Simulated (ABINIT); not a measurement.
# Rb3Sb (Fm-3m): G0W0 with ABINIT, start to end

Aim: the G0W0 gap of Rb3Sb (Fm-3m) on LDA, step by step.

Calculated with ABINIT 10.8.3; LDA and many-body steps on it, plane waves.

## Step 1: The starting structure

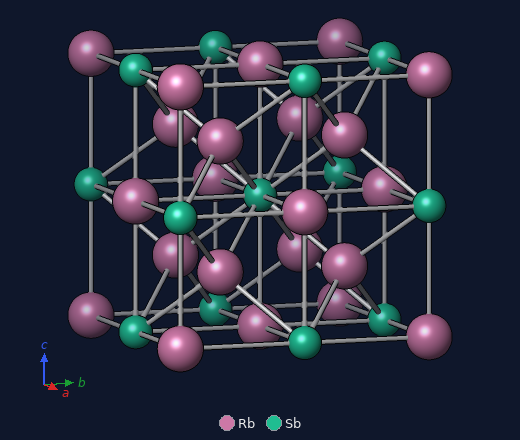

Start, viewed slightly off an axis; rubidium pink, antimony teal. This picture shows the conventional cell, with its axes. Some periodic images of atoms are drawn too.

The cell and positions are those that the Materials Project relaxed with its own functionals (PBE, PBE+U or r2SCAN), kept fixed. Spin-orbit coupling is left out unless a step names it.

## Step 2: Ground state

This step: ABINIT 10.8.3; DFT, LDA, plane waves, norm-conserving pseudopotentials.

The ground-state density comes first.

File run.abi:

```
acell 3*1.0 Angstrom
rprim 
  0.000000000000 4.431586290100 4.431586290100
  4.431586290100 0.000000000000 4.431586290100
  4.431586290100 4.431586290100 0.000000000000
ntypat 2
znucl 37 51
natom 4
typat 1 1 1 2
xred 
  0.000000000000 0.000000000000 0.000000000000
  0.750000000000 0.750000000000 0.750000000000
  0.250000000000 0.250000000000 0.250000000000
  0.500000000000 0.500000000000 0.500000000000
pp_dirpath "pseudos"
pseudos "Rb.upf, Sb.upf"
ecut 40
ngkpt 4 4 4
nshiftk 1
shiftk 0 0 0
kptopt 1
chksymbreak 0
nband 31
occopt 1
tolvrs 1e-10
nstep 60
prtwf 0
optforces 0
optstress 0
indata_prefix "in"
outdata_prefix "out"
tmpdata_prefix "tmp"
```

Run with:

```
$ OMP_NUM_THREADS=1 mpirun -n 8 abinit run.abi > log
```

Numbers of over 12 decimals in the logs are rounded to 6 here.

Output:

```text
.Version 10.8.3 of ABINIT. v10.8.2 released Aug 2026.

 Symmetries : space group Fm -3 m (#225); Bravais cF (face-center cubic)
================================================================================
 Values of the parameters that define the memory need of the present run
     intxc =       0    ionmov =       0      iscf =       7    lmnmax =       6
     lnmax =       6     mgfft =      72  mpssoang =       3    mqgrid =    3001
     natom =       4  nloc_mem =       1    nspden =       1   nspinor =       1
    nsppol =       1      nsym =      48    n1xccc =    2501    ntypat =       2
    occopt =       1   xclevel =       1
-    mband =          31        mffmem =           1         mkmem =           1
       mpw =       14232          nfft =      373248          nkpt =           8
================================================================================
  Rough estimation (10% accuracy) of disk space for files :
================================================================================

--------------------------------------------------------------------------------
------------- Echo of variables that govern the present computation ------------
--------------------------------------------------------------------------------
 -outvars: echo values of preprocessed input variables --------
            acell      1.8897261259E+00  1.8897261259E+00  1.8897261259E+00 Bohr

      chksymbreak           0
             ecut      4.00000000E+01 Hartree
-          fftalg         312

              ixc       -1012
              kpt      0.00000000E+00  0.00000000E+00  0.00000000E+00
                       2.50000000E-01  0.00000000E+00  0.00000000E+00
                       5.00000000E-01  0.00000000E+00  0.00000000E+00
                       2.50000000E-01  2.50000000E-01  0.00000000E+00
                       5.00000000E-01  2.50000000E-01  0.00000000E+00
                      -2.50000000E-01  2.50000000E-01  0.00000000E+00
                       5.00000000E-01  5.00000000E-01  0.00000000E+00
                      -2.50000000E-01  5.00000000E-01  2.50000000E-01
         kptrlatt        4    0    0      0    4    0      0    0    4
          kptrlen      4.73732376E+01
P           mkmem           1
            natom           4
            nband          31
            ngfft          72      72      72
             nkpt           8
            nstep          60
             nsym          48
           ntypat           2
              occ      2.000000  2.000000  2.000000  2.000000  2.000000  2.000000
                       2.000000  2.000000  2.000000  2.000000  2.000000  2.000000
                       2.000000  2.000000  2.000000  2.000000  2.000000  2.000000
                       2.000000  2.000000  2.000000  2.000000  2.000000  2.000000
                       2.000000  0.000000  0.000000  0.000000  0.000000  0.000000
                       0.000000
        optforces           0
        optstress           0
            prtwf           0
            rprim      0.0000000000E+00  4.4315862901E+00  4.4315862901E+00
                       4.4315862901E+00  0.0000000000E+00  4.4315862901E+00
                       4.4315862901E+00  4.4315862901E+00  0.0000000000E+00
          spgroup         225

           tolvrs      1.00000000E-10

             xred      0.0000000000E+00  0.0000000000E+00  0.0000000000E+00
                       7.5000000000E-01  7.5000000000E-01  7.5000000000E-01
[...]
znucl       37.00000   51.00000

================================================================================

 chkinp: Checking input parameters for consistency.

================================================================================
== DATASET  1 ==================================================================
-   mpi_nproc: 8, omp_nthreads: 1 (-1 if OMP is not activated)

--- !DatasetInfo
iteration_state: {dtset: 1, }
dimensions: {natom: 4, nkpt: 8, mband: 31, nsppol: 1, nspinor: 1, nspden: 1, mpw: 14232, }
cutoff_energies: {ecut:  40.0, pawecutdg:  -1.0, }
electrons: {nelect:   5.00000000E+01, charge:   0.00000000E+00, occopt:   1.00000000E+00, tsmear:   1.00000000E-02, }

 Real(R)+Recip(G) space primitive vectors, cartesian coordinates (Bohr,Bohr^-1):
 R(1)=  0.0000000  8.3744844  8.3744844  G(1)= -0.0597052  0.0597052  0.0597052
 R(2)=  8.3744844  0.0000000  8.3744844  G(2)=  0.0597052 -0.0597052  0.0597052
 R(3)=  8.3744844  8.3744844  0.0000000  G(3)=  0.0597052  0.0597052 -0.0597052
 Unit cell volume ucvol=  1.1746385E+03 bohr^3
 Angles (23,13,12)=  6.00000000E+01  6.00000000E+01  6.00000000E+01 degrees

 getcut: wavevector=  0.0000  0.0000  0.0000  ngfft=  72  72  72
         ecut(hartree)=     40.000   => boxcut(ratio)=   2.13533

--- Pseudopotential description ------------------------------------------------
- Rb Generated using ONCVPSP code by D. R. Hamann
- 37.00000   9.00000  180309                  znucl, zion, pspdat
12 -1012 2 -1 2226                            pspcod,pspxc,lmax,lloc,mmax
     nproj     2     2     2
  pspatm : epsatm=   34.43095479
         --- l  ekb(1:nproj) -->
[...]
pspatm: atomic psp has been read  and splines computed

- Sb Generated using ONCVPSP code by D. R. Hamann
- 51.00000  23.00000  180309                  znucl, zion, pspdat
12 -1012 2 -1 1416                            pspcod,pspxc,lmax,lloc,mmax
     nproj     2     2     2
  pspatm : epsatm=   28.31692806
         --- l  ekb(1:nproj) -->
[...]
pspatm: atomic psp has been read  and splines computed

   6.58048962E+03                                ecore*ucvol(ha*bohr**3)
--------------------------------------------------------------------------------

_setup2: Arith. and geom. avg. npw (full set) are   14186.859   14186.843

================================================================================

--- !BeginCycle
iteration_state: {dtset: 1, }
solver: {iscf: 7, nstep: 60, nline: 4, wfoptalg: 0, }
tolerances: {tolvrs: 1.00E-10, }

     iter   Etot(hartree)      deltaE(h)  residm     vres2
 ETOT  1  -332.65235908979    -3.327E+02 7.895E-01 3.389E+02
 ETOT  2  -334.14360734422    -1.491E+00 8.176E-03 9.130E+02
 ETOT  3  -334.15383146888    -1.022E-02 1.672E-03 7.128E+02
 ETOT  4  -334.18517220716    -3.134E-02 3.407E-03 3.261E+01
 ETOT  5  -334.18670781932    -1.536E-03 3.534E-04 1.307E+00
 ETOT  6  -334.18676248732    -5.467E-05 1.659E-04 7.263E-01
 ETOT  7  -334.18678274745    -2.026E-05 1.879E-04 2.675E-01
 ETOT  8  -334.18679480097    -1.205E-05 7.341E-05 4.405E-03
 ETOT  9  -334.18679500308    -2.021E-07 1.062E-04 4.101E-06
 ETOT 10  -334.18679500324    -1.544E-10 3.591E-05 1.502E-07
 ETOT 11  -334.18679500322     1.484E-11 4.528E-05 1.980E-09
 ETOT 12  -334.18679500323    -3.354E-12 6.312E-05 1.398E-10
 ETOT 13  -334.18679500324    -8.754E-12 7.528E-05 1.612E-12

 At SCF step   13       vres2   =  1.61E-12 < tolvrs=  1.00E-10 =>converged.

--- !ResultsGS
iteration_state: {dtset: 1, }
comment   : Summary of ground state results
lattice_vectors:
- [  0.0000000,   8.3744844,   8.3744844, ]
- [  8.3744844,   0.0000000,   8.3744844, ]
- [  8.3744844,   8.3744844,   0.0000000, ]
lattice_lengths: [  11.84331,   11.84331,   11.84331, ]
lattice_angles: [ 60.000,  60.000,  60.000, ] # degrees, (23, 13, 12)
lattice_volume:   1.1746385E+03
convergence: {deltae: -8.754E-12, res2:  1.612E-12, residm:  7.528E-05, diffor:  0.000E+00, }
etotal    :  -3.34186795E+02
entropy   :   0.00000000E+00
fermie    :   7.85903924E-02
cartesian_stress_tensor: null
pressure_GPa: null
xred      :
- [  0.0000E+00,   0.0000E+00,   0.0000E+00, Rb]
- [  7.5000E-01,   7.5000E-01,   7.5000E-01, Rb]
- [  2.5000E-01,   2.5000E-01,   2.5000E-01, Rb]
- [  5.0000E-01,   5.0000E-01,   5.0000E-01, Sb]
cartesian_forces: null
force_length_stats: {min: null, max: null, mean: null, }

 Integrated electronic density in atomic spheres:
 ------------------------------------------------
 Atom  Sphere_radius  Integrated_density
[...]
4        2.00000         19.19134345
================================================================================

 ----iterations are completed or convergence reached----

 Mean square residual over all n,k,spin=   41.394E-08; max=  75.279E-06
 reduced coordinates (array xred) for    4 atoms
       0.000000000000      0.000000000000      0.000000000000
       0.750000000000      0.750000000000      0.750000000000
       0.250000000000      0.250000000000      0.250000000000
       0.500000000000      0.500000000000      0.500000000000
 rms dE/dt=  0.0000E+00; max dE/dt=  0.0000E+00; dE/dt below (all hartree)
    1       0.000000000000      0.000000000000      0.000000000000
    2       0.000000000000      0.000000000000      0.000000000000
    3       0.000000000000      0.000000000000      0.000000000000
    4       0.000000000000      0.000000000000      0.000000000000

 cartesian coordinates (angstrom) at end:
    1      0.000000     0.000000     0.000000
    2      6.647379     6.647379     6.647379
    3      2.215793     2.215793     2.215793
    4      4.431586     4.431586     4.431586
 length scales=  1.889726125908  1.889726125908  1.889726125908 bohr
              =  1.000000000000  1.000000000000  1.000000000000 angstroms
 prteigrs : about to open file out_EIG
 Fermi (or HOMO) energy (hartree) =   0.07859   Average Vxc (hartree)=  -0.30182
 Eigenvalues (hartree) for nkpt=   8  k points:
 kpt#   1, nband= 31, wtk=  0.01563, kpt=  0.0000  0.0000  0.0000 (reduced coord)
  -5.13443   -3.41085   -3.41085   -3.41085   -0.96369   -0.92884   -0.92808   -0.90954
  -0.90954   -0.90954   -0.90940   -0.90940   -0.38081   -0.38081   -0.38081   -0.34861
  -0.34861   -0.34861   -0.34145   -0.34145   -0.34145   -0.19029    0.07250    0.07250
   0.07250    0.08867    0.15832    0.15832    0.20794    0.20794    0.20794
 prteigrs : prtvol=0 or 1, do not print more k-points.

--- !EnergyTerms
iteration_state     : {dtset: 1, }
comment             : Components of total free energy in Hartree
kinetic             :  1.07234498789244E+02
hartree             :  1.23416526817607E+02
xc                  : -5.54838735554207E+01
Ewald energy        : -1.51980398502404E+02
psp_core            :  5.60214029188946E+00
local_psp           : -3.49279474698579E+02
non_local_psp       : -1.36962141455735E+01
total_energy        : -3.34186795003236E+02
total_energy_eV     : -9.09368595713953E+03
band_energy         : -5.18977770812934E+01

== END DATASET(S) ==============================================================
================================================================================

 -outvars: echo values of variables after computation  --------
           etotal     -3.3418679500E+02
            nband          31
             nkpt           8
          spgroup         225
 [... the other variables as echoed above ...]

 Calculation completed.
```

Run time: 25 s. Hardware: 8 MPI ranks of Arm Neoverse V2, shared host; peak memory 1.2 GiB; 3.3 min of CPU time.

This step gave:

| Property | Result |
| --- | --- |
| total energy | -9093.6860 eV |
| gap | 0.2743 eV |
| k of the valence top | 0.5, 0.5, 0 |
| k of the conduction bottom | 0, 0, 0 |
| least direct gap | 0.4400 eV |

The gap is indirect, with the least direct gap 0.17 eV higher.

[end of part 1 of 3]

[Paths, hosts, dates, memory and timing lines, banners, echoed tables and standing remarks are left out of the program output.]

[Logs are printed without paths, hosts, clocks, repeated set-up lines and the standing remarks that a program may print on its own settings, such as how far it seeks lower states.]

[Runs of the session that timed out or met a known fault of the program may be left out.]

[Hosts, paths, dates, database ids (printed as entryN), source tags and the programs' standing remarks are cut or masked in the printed files.]

[G0W0 gaps are taken among the corrected bands and points alone; a level outside them can change the order at an edge.]

[Where the unnamed code stands beside ABINIT at settings called matched, ABINIT's density can come from a denser mesh and the files from another edition; pairs whose starting gaps differed by over 0.03 eV were left out, so agreement reads better than it is.]
